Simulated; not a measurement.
# CH5 (doublet): trial inputs and their diagnosis at distance C1–H5 along a hydrogen transfer = 1.533 Å

3 inputs are run for CH5 (doublet) as typed; the log has to tell whether the result can be used and what must change.

Method: the settings change from run to run; program: unnamed code, Gaussian basis.

6 further runs of the same task are left out: 1 for a mislabelled method, 5 that didn't finish.

## (1) What is computed

The geometry derives from fragments relaxed apart (PBE0/def2-TZVP) and kept rigid, so it is no stationary point. A hydrogen atom is moved between rigid fragments.

6 atoms, charge 0, spin multiplicity 2.

Atoms are counted from 1 here; the program's logs count them from 0.

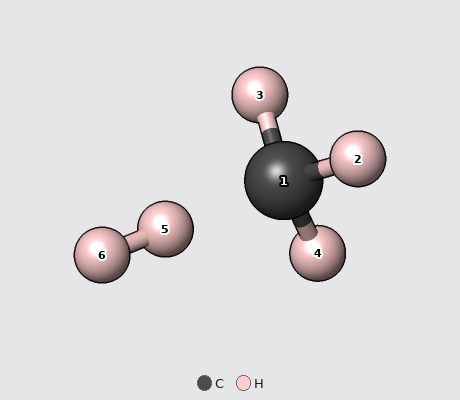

The structure; carbon dark grey, hydrogen pink; atoms are numbered from 1 in the order of the file.

## (2) Attempt 1

in.yaml reads:

```yaml
crystal:
  periodic: [false, false, false]
  atoms:
    - {symbol: C, position_ang: [-0.165250, 0.000000, 0.000000]}
    - {symbol: H, position_ang: [-0.528456, 1.027301, 0.000000]}
    - {symbol: H, position_ang: [-0.528456, -0.513650, 0.889668]}
    - {symbol: H, position_ang: [-0.528456, -0.513650, -0.889669]}
    - {symbol: H, position_ang: [1.367750, 0.000000, 0.000000]}
    - {symbol: H, position_ang: [2.186750, 0.000000, 0.000000]}
basis:
  gaussian: {orbitals: def2-mTZVP}
magnetization: {spin_polarized: false, initial_magnetization: 1}
correlation: {method: sc_nevpt2, electrons: valence, active_space: {window: {electrons: 9, orbitals: 5}}}
output: {forces: true}
```

The run is started by

```bash
$ dft run in.yaml --threads 1 --pin off --events-out ev --progress --plain --max-ram 2393MiB
```

Output:

```text
Functional definition: HF
  name "HF"
  cite "Fock, Z. Phys. 61, 126 (1930) doi:10.1007/BF01340294"
  parent pbe
  exchange = exact_x
  correlation = 0
358 factors; integrals over basis functions are off by at most 1.1e-3 eV
mean field evaluation 1: about -1105.1606 eV, gradient 1.7e1 eV
mean field evaluation 2: about -1105.1600 eV, gradient 1.7e1 eV
mean field evaluation 4: about -1106.2784 eV, gradient 2.0e0 eV
mean field evaluation 8: about -1106.3193 eV, gradient 1.3e-3 eV
mean field -1106.31930016 eV, -40.6564843907 hartree, gradient 3.5e-6 eV, S^2 0.750000; 0 other end points of the search recorded, 0 dependent functions left out
reference -1106.31930016 eV, -40.6564843907 hartree; 6, 5 occupied and 28, 29 virtual orbitals, 358 factors
state -1106.31930016 eV, -40.6564843907 hartree
state -1106.31930016 eV, -40.6564843907 hartree; corrected -1109.81366078 eV, -40.7848997751 hartree
the calculation of the forces begins
Error: an active orbital is full or empty, and SC-NEVPT2 has no forces then: leave it out of the active space
```

Wall time 0.15 s (1 thread of Intel Xeon 6975P-C, shared host).

**Diagnosis.** The run stopped with an error. It says: «an active orbital is full or empty, and SC-NEVPT2 has no forces then: leave it out of the active space». Cure: drop the forces, or choose an active space whose orbitals are all partly filled.

## (3) Attempt 2

in.yaml reads:

```yaml
crystal:
  periodic: [false, false, false]
  atoms:
    - {symbol: C, position_ang: [-0.165250, 0.000000, 0.000000]}
    - {symbol: H, position_ang: [-0.528456, 1.027301, 0.000000]}
    - {symbol: H, position_ang: [-0.528456, -0.513650, 0.889668]}
    - {symbol: H, position_ang: [-0.528456, -0.513650, -0.889669]}
    - {symbol: H, position_ang: [1.367750, 0.000000, 0.000000]}
    - {symbol: H, position_ang: [2.186750, 0.000000, 0.000000]}
basis:
  gaussian: {orbitals: "6-31G*"}
magnetization: {spin_polarized: false, initial_magnetization: 1}
correlation: {method: dmrg, electrons: valence}
accuracy: high
```

The command is unchanged.

Output:

```text
Error: YAML parse error: error: line 13 column 23: unknown variant `dmrg`, expected one of mp2, rpa, ccsd, ccsd_t, bccd, bccd_t, ccsdt, ccsdt_q, ccsdt_q_b, ccsdtq, fci, sc_nevpt2, fic_nevpt4_sd, fic_mrcisd_q, fic_mrcisd_q_relaxed
  --> <input>:13:23
   |
11 |   gaussian: {orbitals: "6-31G*"}
12 | magnetization: {spin_polarized: false, initial_magnetization: 1}
13 | correlation: {method: dmrg, electrons: valence}
   |                       ^ unknown variant `dmrg`, expected one of mp2, rpa, ccsd, ccsd_t, bccd, bccd_t, ccsdt, ccsdt_q, ccsdt_q_b, ccsdtq, fci, sc_nevpt2, fic_nevpt4_sd, fic_mrcisd_q, fic_mrcisd_q_relaxed
14 | accuracy: high
   |
```

Wall time 0.03 s (1 thread of Intel Xeon 6975P-C, shared host).

Diagnosis: The run was refused. The method's name isn't one that the program knows. Fix: name one from the list in the message.

## (4) Attempt 3

in.yaml reads:

```yaml
crystal:
  periodic: [false, false, false]
  atoms:
    - {symbol: C, position_ang: [-0.165250, 0.000000, 0.000000]}
    - {symbol: H, position_ang: [-0.528456, 1.027301, 0.000000]}
    - {symbol: H, position_ang: [-0.528456, -0.513650, 0.889668]}
    - {symbol: H, position_ang: [-0.528456, -0.513650, -0.889669]}
    - {symbol: H, position_ang: [1.367750, 0.000000, 0.000000]}
    - {symbol: H, position_ang: [2.186750, 0.000000, 0.000000]}
basis:
  gaussian: {orbitals: 6-31G}
magnetization: {spin_polarized: false, initial_magnetization: 1}
hamiltonian: {pseudopotentials: {relativity: scalar}}
correlation: {method: mp2, frozen_orbitals: {C: 20}}
```

Same command.

Output:

```text
Functional definition: HF
  name "HF"
  cite "Fock, Z. Phys. 61, 126 (1930) doi:10.1007/BF01340294"
  parent pbe
  exchange = exact_x
  correlation = 0
Error: "frozen_orbitals" has no count for H
```

It took 0.03 s on 1 thread of Intel Xeon 6975P-C, shared host.

**Diagnosis.** The run was refused. The frozen-orbital counts are incomplete or too large. Fix: leave frozen_orbitals out, or give each element a count that its core has.

## (5) How the runs ended

| attempt | level | ended | cause | time |
| --- | --- | --- | --- | --- |
| 1 | NEVPT2(9,5)/def2-mTZVP | stopped by an error | an active orbital is full or empty, and SC-NEVPT2 has no forces then: leave it out of the active space | 0.15 s |
| 2 | 'dmrg'/6-31G* | refused | the method's name isn't one that the program knows | 0.03 s |
| 3 | MP2 on ROHF/6-31G | refused | the frozen-orbital counts are incomplete or too large | 0.03 s |

1 stopped by an error, 2 refused.
